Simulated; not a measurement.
# CdBr₂: valence photoemission at five photon energies

CdBr₂ (space group R3̄m, No. 166), with a = 3.950 Å and c = 18.670 Å. An LDA calculation by the program (a plane-wave cutoff of 420 eV and 8 × 8 × 8 k-points); the density of states was taken on 12 × 12 × 12 k-points. Each shell's density of states is weighted with its atomic cross section and broadened (Gaussian of 0.15 eV, Lorentzian of 0.2 eV growing by 0.08 eV per eV of depth).

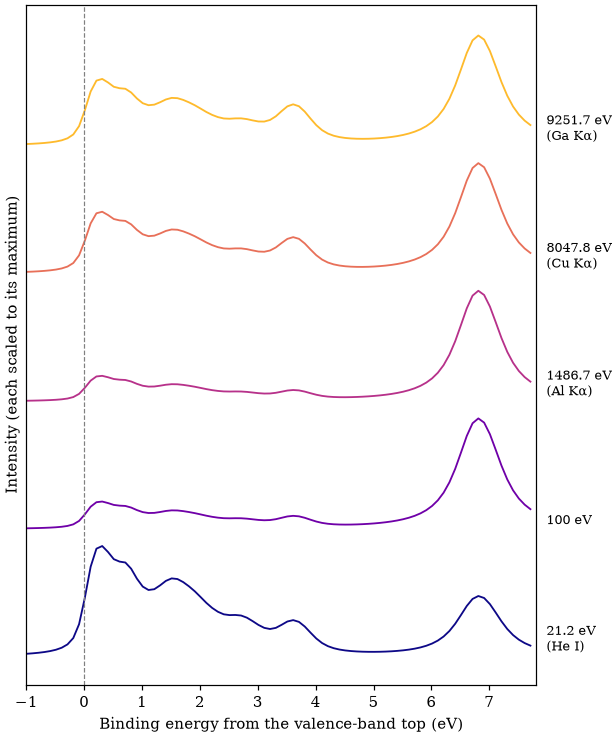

Shares of the plotted intensity:

| photon energy | Br 4p (%) | Cd 4d (%) |
| --- | --- | --- |
| 21.2 eV (He I) | 80 | 20 |
| 100 eV | 31 | 67 |
| 1486.7 eV (Al Kα) | 29 | 69 |
| 8047.8 eV (Cu Kα) | 49 | 42 |
| 9251.7 eV (Ga Kα) | 51 | 40 |

The strongest peak in the plot lies at 0.3 eV for 21.2 eV photons and at 6.8 eV for 100 eV photons. Cd 4d gives 20 % of the plotted intensity at 21.2 eV and 40 % at 9251.7 eV. Another strong line lies outside the plot: Br 4s at 13.5 eV (with 8047.8 and 9251.7 eV photons).

The levels are Kohn–Sham ones, so measured peaks can lie elsewhere, and satellites and background are missing. LDA puts filled localised shells such as Cd 4d too high; measured ones lie deeper as a rule.

Measured cost: 5.3 s on 4 threads of AMD EPYC 9R14 (Zen 4), shared host (SCF, fields at the nuclei and DOS, LDA, CdBr2, 3 atoms, k-mesh 8×8×8, cutoff 420 eV, dense mesh 12×12×12).
